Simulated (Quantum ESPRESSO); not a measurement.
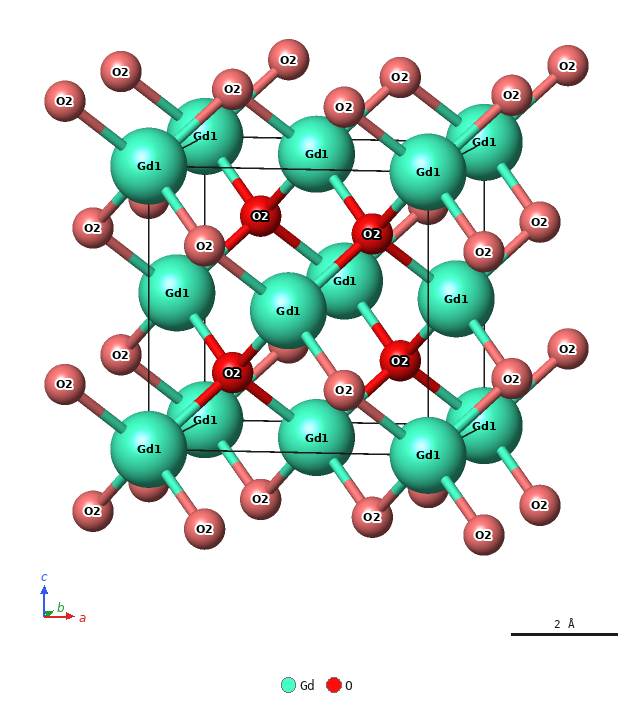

The input geometry (ball-and-stick view of the cell 4 times as large as that of the calculation, set on its symmetry axes, seen slightly off an axis; neighbours outside the cell are drawn fainter; atoms are numbered from 1 in the order of the input). An atom can appear more than once, as a periodic image.

# Run report: GdO, relaxation of cell and atoms (part 1 of 2)

GdO (2 atoms in the cell), computed with Kohn-Sham DFT of a periodic cell, PBEsol, SSSP 1.3 efficiency PBE, spin-polarised (Quantum ESPRESSO 7.5).

The structure derives from an entry of the Crystallography Open Database.

What the program printed:
```
This program is part of the open-source Quantum ESPRESSO suite
     for quantum simulation of materials; please cite
         "P. Giannozzi et al., J. Phys.:Condens. Matter 21 395502 (2009);
         "P. Giannozzi et al., J. Phys.:Condens. Matter 29 465901 (2017);
         "P. Giannozzi et al., J. Chem. Phys. 152 154105 (2020);
          URL
     in publications or presentations arising from this work. More details at

     file Gd.paw.z_18.atompaw.wentzcovitch.v1.2.upf: wavefunction(s)  6S 0P 5D 0D 4F 0F renormalized
     file O.pbe-n-kjpaw_psl.0.1.UPF: wavefunction(s)  2P renormalized

     IMPORTANT: XC functional enforced from input :
     Exchange-correlation= PBESOL
                           (   1   4  10   8   0   0   0)
     Any further DFT definition will be discarded
     Please, verify this is what you really want

     Message from routine setup:
     using ibrav=0 with symmetry is DISCOURAGED, use correct ibrav instead

     K-points division:     npool     =       2
     Subspace diagonalization in iterative solution of the eigenvalue problem:
     a serial algorithm will be used

     G-vector sticks info
     --------------------
     sticks:   dense  smooth     PW     G-vecs:    dense   smooth      PW
     Sum        1573     793    241                41391    14649    2421

     Using Slab Decomposition

     bravais-lattice index     =            0
     lattice parameter (alat)  =       7.2157  a.u.
     unit-cell volume          =     265.6549 (a.u.)^3
     number of atoms/cell      =            2
     number of atomic types    =            2
     number of electrons       =        24.00
     number of Kohn-Sham states=           22
     kinetic-energy cutoff     =      55.0000  Ry
     charge density cutoff     =     440.0000  Ry
     scf convergence threshold =      4.0E-10
     mixing beta               =       0.3000
     number of iterations used =            8  plain     mixing
     energy convergence thresh.=      1.0E-05
     force convergence thresh. =      4.0E-04
     press convergence thresh. =      3.0E-01
     Exchange-correlation= PBESOL
                           (   1   4  10   8   0   0   0)
     nstep                     =           40

     celldm(1)=   7.215686  celldm(2)=   0.000000  celldm(3)=   0.000000
     celldm(4)=   0.000000  celldm(5)=   0.000000  celldm(6)=   0.000000

     crystal axes: (cart. coord. in units of alat)
               a(1) = (   0.000000   0.707107   0.707107 )
               a(2) = (   0.707107   0.000000   0.707107 )
               a(3) = (   0.707107   0.707107   0.000000 )

     reciprocal axes: (cart. coord. in units 2 pi/alat)
               b(1) = ( -0.707107  0.707107  0.707107 )
               b(2) = (  0.707107 -0.707107  0.707107 )
               b(3) = (  0.707107  0.707107 -0.707107 )

     PseudoPot. # 1 for Gd read from file:
     Gd.paw.z_18.atompaw.wentzcovitch.v1.2.upf
     Pseudo is Projector augmented-wave + core cor, Zval = 18.0
     Generated using ATOMPAW code
     Shape of augmentation charge: BESSEL
     Using radial grid of 1110 points,  8 beta functions with:
                l(1) =   0
                l(2) =   0
                l(3) =   1
                l(4) =   1
                l(5) =   2
                l(6) =   2
                l(7) =   3
                l(8) =   3
     Q(r) pseudized with 0 coefficients

     PseudoPot. # 2 for O  read from file:
     O.pbe-n-kjpaw_psl.0.1.UPF
     Pseudo is Projector augmented-wave + core cor, Zval =  6.0
     Generated using "atomic" code by A. Dal Corso  v.5.0.99 svn rev. 10869
     Shape of augmentation charge: BESSEL
     Using radial grid of 1095 points,  4 beta functions with:
                l(1) =   0
                l(2) =   0
                l(3) =   1
                l(4) =   1
     Q(r) pseudized with 0 coefficients

     atomic species   valence    mass     pseudopotential
     Gd               18.00   157.25000     Gd( 1.00)
     O                 6.00    15.99900     O ( 1.00)

     Starting magnetic structure
     atomic species   magnetization
     Gd              0.389
     O               0.000

     24 Sym. Ops. (no inversion) found

   Cartesian axes

     site n.     atom                  positions (alat units)
         1        Gd     tau(   1) = (   0.0000000   0.0000000   0.0000000  )
         2        O      tau(   2) = (   1.0606602   1.0606602   1.0606602  )

     number of k points=     8  Fermi-Dirac smearing, width (Ry)=  0.0037
                       cart. coord. in units 2pi/alat
        k(    1) = (   0.0000000   0.0000000   0.0000000), wk =   0.0156250
        k(    2) = (   0.1767767   0.1767767  -0.1767767), wk =   0.1250000
        k(    3) = (  -0.3535534  -0.3535534   0.3535534), wk =   0.0625000
        k(    4) = (   0.3535534   0.0000000   0.0000000), wk =   0.0937500
        k(    5) = (  -0.1767767  -0.5303301   0.5303301), wk =   0.3750000
        k(    6) = (   0.0000000  -0.3535534   0.3535534), wk =   0.1875000
        k(    7) = (  -0.7071068   0.0000000   0.0000000), wk =   0.0468750
        k(    8) = (  -0.7071068   0.3535534   0.0000000), wk =   0.0937500

     Dense  grid:    41391 G-vectors     FFT dimensions: (  50,  50,  50)

     Smooth grid:    14649 G-vectors     FFT dimensions: (  36,  36,  36)

     Generating pointlists ...
     new r_m :   0.2526 (alat units)  1.8227 (a.u.) for type    1
     new r_m :   0.2526 (alat units)  1.8227 (a.u.) for type    2

     Initial potential from superposition of free atoms

     starting charge      23.9948, renormalised to      24.0000
     Starting wfcs are   36 randomized atomic wfcs
     Checking if some PAW data can be deallocated...

     Self-consistent Calculation

     iteration #  1     ecut=    55.00 Ry     beta= 0.30
     Davidson diagonalization with overlap
     ethr =  1.00E-02,  avg # of iterations =  6.2

     total energy              =    -717.46180559 Ry
     estimated scf accuracy    <       0.85951203 Ry

     total magnetization       =     6.03 Bohr mag/cell
     absolute magnetization    =     6.19 Bohr mag/cell

     iteration #  2     ecut=    55.00 Ry     beta= 0.30
     Davidson diagonalization with overlap
     ethr =  3.58E-03,  avg # of iterations =  2.1

     total energy              =    -717.68255494 Ry
     estimated scf accuracy    <       0.37069031 Ry

     total magnetization       =     7.66 Bohr mag/cell
     absolute magnetization    =     7.76 Bohr mag/cell

     iteration #  3     ecut=    55.00 Ry     beta= 0.30
     Davidson diagonalization with overlap
     ethr =  1.54E-03,  avg # of iterations =  1.5

     total energy              =    -717.76490989 Ry
     estimated scf accuracy    <       0.09365218 Ry

     total magnetization       =     7.32 Bohr mag/cell
     absolute magnetization    =     7.47 Bohr mag/cell

     iteration #  4     ecut=    55.00 Ry     beta= 0.30
     Davidson diagonalization with overlap
     ethr =  3.90E-04,  avg # of iterations =  1.1

     total energy              =    -717.80080129 Ry
     estimated scf accuracy    <       0.05700728 Ry

     total magnetization       =     7.45 Bohr mag/cell
     absolute magnetization    =     7.56 Bohr mag/cell

     iteration #  5     ecut=    55.00 Ry     beta= 0.30
     Davidson diagonalization with overlap
     ethr =  2.38E-04,  avg # of iterations =  1.6

     total energy              =    -717.80356198 Ry
     estimated scf accuracy    <       0.02234417 Ry

     total magnetization       =     7.25 Bohr mag/cell
     absolute magnetization    =     7.34 Bohr mag/cell

     iteration #  6     ecut=    55.00 Ry     beta= 0.30
     Davidson diagonalization with overlap
     ethr =  9.31E-05,  avg # of iterations =  1.8

     total energy              =    -717.81087301 Ry
     estimated scf accuracy    <       0.00404185 Ry

     total magnetization       =     7.58 Bohr mag/cell
     absolute magnetization    =     7.64 Bohr mag/cell

     iteration #  7     ecut=    55.00 Ry     beta= 0.30
     Davidson diagonalization with overlap
     ethr =  1.68E-05,  avg # of iterations =  1.9

     total energy              =    -717.80992956 Ry
     estimated scf accuracy    <       0.00397998 Ry

     total magnetization       =     7.61 Bohr mag/cell
     absolute magnetization    =     7.66 Bohr mag/cell

     iteration #  8     ecut=    55.00 Ry     beta= 0.30
     Davidson diagonalization with overlap
     ethr =  1.66E-05,  avg # of iterations =  1.9

     total energy              =    -717.81047981 Ry
     estimated scf accuracy    <       0.00008457 Ry

     total magnetization       =     7.54 Bohr mag/cell
     absolute magnetization    =     7.60 Bohr mag/cell

     iteration #  9     ecut=    55.00 Ry     beta= 0.30
     Davidson diagonalization with overlap
     ethr =  3.52E-07,  avg # of iterations =  3.2

     total energy              =    -717.81050838 Ry
     estimated scf accuracy    <       0.00000791 Ry

     total magnetization       =     7.56 Bohr mag/cell
     absolute magnetization    =     7.61 Bohr mag/cell

     iteration # 10     ecut=    55.00 Ry     beta= 0.30
     Davidson diagonalization with overlap
     ethr =  3.30E-08,  avg # of iterations =  3.2

     total energy              =    -717.81051123 Ry
     estimated scf accuracy    <       0.00000213 Ry

     total magnetization       =     7.56 Bohr mag/cell
     absolute magnetization    =     7.61 Bohr mag/cell

[... 73 further cycles ...]
     iteration # 11     ecut=    55.00 Ry     beta= 0.30
     Davidson diagonalization with overlap
     ethr =  8.35E-08,  avg # of iterations =  2.4

     total energy              =    -717.81200849 Ry
     estimated scf accuracy    <       0.00000086 Ry

     total magnetization       =     7.59 Bohr mag/cell
     absolute magnetization    =     7.63 Bohr mag/cell

     iteration # 12     ecut=    55.00 Ry     beta= 0.30
     Davidson diagonalization with overlap
     ethr =  3.58E-09,  avg # of iterations =  2.8

     total energy              =    -717.81201002 Ry
     estimated scf accuracy    <       0.00000340 Ry

     total magnetization       =     7.58 Bohr mag/cell
     absolute magnetization    =     7.62 Bohr mag/cell

     iteration # 13     ecut=    55.00 Ry     beta= 0.30
     Davidson diagonalization with overlap
     ethr =  3.58E-09,  avg # of iterations =  2.3

     total energy              =    -717.81201062 Ry
     estimated scf accuracy    <       0.00000015 Ry

     total magnetization       =     7.58 Bohr mag/cell
     absolute magnetization    =     7.62 Bohr mag/cell

     iteration # 14     ecut=    55.00 Ry     beta= 0.30
     Davidson diagonalization with overlap
     ethr =  6.43E-10,  avg # of iterations =  1.8

     total energy              =    -717.81201073 Ry
     estimated scf accuracy    <       0.00000004 Ry

     total magnetization       =     7.58 Bohr mag/cell
     absolute magnetization    =     7.62 Bohr mag/cell

     iteration # 15     ecut=    55.00 Ry     beta= 0.30
     Davidson diagonalization with overlap
     ethr =  1.63E-10,  avg # of iterations =  2.5

     total energy              =    -717.81201077 Ry
     estimated scf accuracy    <       0.00000014 Ry

     total magnetization       =     7.58 Bohr mag/cell
     absolute magnetization    =     7.62 Bohr mag/cell

     iteration # 16     ecut=    55.00 Ry     beta= 0.30
     Davidson diagonalization with overlap
     ethr =  1.63E-10,  avg # of iterations =  2.9

     total energy              =    -717.81201082 Ry
     estimated scf accuracy    <          1.5E-09 Ry

     total magnetization       =     7.58 Bohr mag/cell
     absolute magnetization    =     7.62 Bohr mag/cell

     iteration # 17     ecut=    55.00 Ry     beta= 0.30
     Davidson diagonalization with overlap
     ethr =  6.17E-12,  avg # of iterations =  2.8

     total energy              =    -717.81201082 Ry
     estimated scf accuracy    <          9.1E-10 Ry

     total magnetization       =     7.58 Bohr mag/cell
     absolute magnetization    =     7.62 Bohr mag/cell

     iteration # 18     ecut=    55.00 Ry     beta= 0.30
     Davidson diagonalization with overlap
     ethr =  3.79E-12,  avg # of iterations =  2.6

     total energy              =    -717.81201082 Ry
     estimated scf accuracy    <          4.9E-10 Ry

     total magnetization       =     7.58 Bohr mag/cell
     absolute magnetization    =     7.62 Bohr mag/cell
```

Timing: the PBEsol cell relaxation behind this (2 atoms in its input) took 3.4 min of wall time on 2 MPI ranks of Arm Neoverse V2. Launch command: `OMP_NUM_THREADS=1 mpirun -n 2 pw.x -nk 2 -in pw.in > pw.out`. The host was shared with other jobs.
